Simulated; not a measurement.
# Neighbours in Re, shell by shell

Re, cubic, space group Fm3̄m (No. 225), a = 3.880 Å. Cell and atoms were relaxed with PBEsol.

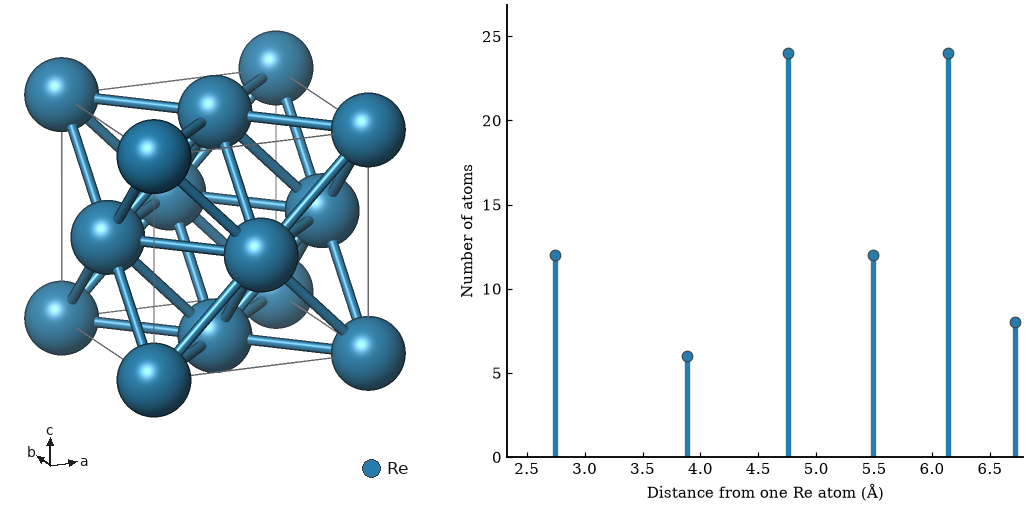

Counting outward from one Re, the atoms come in shells: 12 Re at 2.74 Å, 6 Re at 3.88 Å, 24 Re at 4.75 Å and 12 Re at 5.49 Å. Twelve nearest neighbours, six at √2 and 24 at √3 times their distance mark a face-centred cubic lattice. A pair distribution function has its peaks at these distances, each broadened by the atoms' motion.

| distance (Å) | element | atoms |
| --- | --- | --- |
| 2.744 | Re | 12 |
| 3.880 | Re | 6 |
| 4.752 | Re | 24 |
| 5.487 | Re | 12 |
| 6.135 | Re | 24 |
| 6.720 | Re | 8 |

Re normally takes another structure (P6₃/mmc).

The underlying crystal structure is not the ambient form of Re, or its cell was measured under non-ambient conditions.

Run time: 5.2 s on 4 threads of Intel Xeon 6975P-C (Granite Rapids), shared host (cell relaxation, PBEsol, Re, 1 atom, k-mesh 16×16×16, cutoff 420 eV).
